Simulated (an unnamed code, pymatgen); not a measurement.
# Which functional gets the lattice constants of IrO₂ right?

IrO₂ (space group P4₂/mnm, No. 136), a = 4.505 Å and c = 3.159 Å, as measured (doi:10.1021/acs.jctc.7b01061). The cell and the atoms were relaxed at zero pressure with eight functionals in the unnamed code.

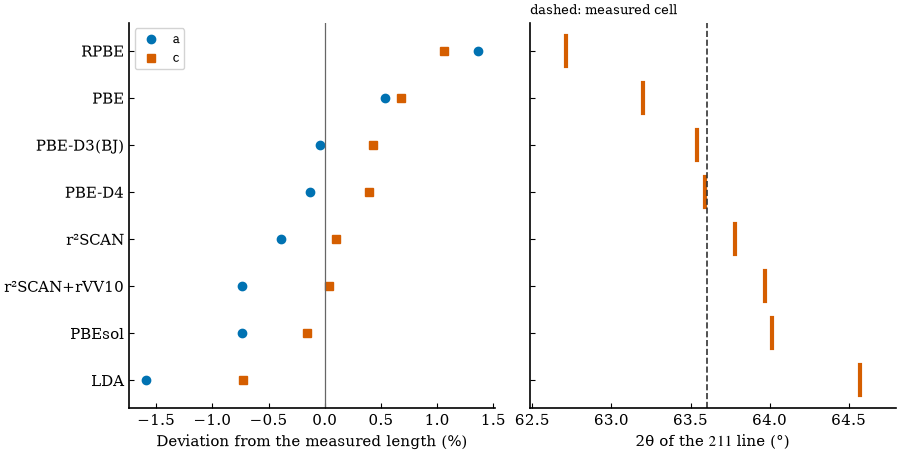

PBE-D4 comes closest to the measured volume (+0.1 %); LDA gives the smallest cell (−3.9 %) and RPBE the largest (+3.8 %). LDA, PBEsol and PBE follow in their usual order: LDA binds most strongly, PBE least. The dispersion correction in PBE-D4 makes the cell's volume 1.6 % smaller than with PBE alone. In a powder pattern that matters: with Co Kα radiation (1.7903 Å) the (211) line stands at 63.60° for the measured cell and between 62.71° and 64.57° for the computed ones. The computed cells leave out thermal expansion and zero-point motion, which usually make a real cell slightly larger; the temperature of the measurement isn't recorded.

| functional | a (Å) | c (Å) | volume (%) |
| --- | --- | --- | --- |
| measured | 4.505 | 3.159 |  |
| LDA | 4.433 | 3.136 | −3.9 |
| PBEsol | 4.472 | 3.154 | −1.6 |
| r²SCAN+rVV10 | 4.472 | 3.160 | −1.4 |
| r²SCAN | 4.487 | 3.162 | −0.7 |
| PBE-D4 | 4.499 | 3.171 | +0.1 |
| PBE-D3(BJ) | 4.503 | 3.172 | +0.3 |
| PBE | 4.529 | 3.180 | +1.8 |
| RPBE | 4.567 | 3.192 | +3.8 |

Run times and hardware (IrO2), all on 4 threads of Intel Xeon Platinum 8488C (Sapphire Rapids), shared host:

| program | run | level | atoms | k-mesh | cutoff | wall time |
| --- | --- | --- | --- | --- | --- | --- |
| pymatgen | X-ray powder pattern | – | – | – | – | 2.8 s |
| unnamed code | cell relaxation | PBE | 6 | 6×6×8 | 420 eV | 8.1 s |
| unnamed code | cell relaxation | LDA | 6 | 6×6×8 | 420 eV | 7.2 s |
| unnamed code | cell relaxation | PBEsol | 6 | 6×6×8 | 420 eV | 5.5 s |
| unnamed code | cell relaxation | PBE-D3(BJ) | 6 | 6×6×8 | 420 eV | 4.2 s |
| unnamed code | cell relaxation | PBE-D4 | 6 | 6×6×8 | 420 eV | 4.9 s |
| unnamed code | cell relaxation | RPBE | 6 | 6×6×8 | 420 eV | 7.5 s |
| unnamed code | cell relaxation | r2SCAN | 6 | 6×6×8 | 500 eV | 8.7 s |
| unnamed code | cell relaxation | r2SCAN+rVV10 | 6 | 6×6×8 | 500 eV | 13 s |
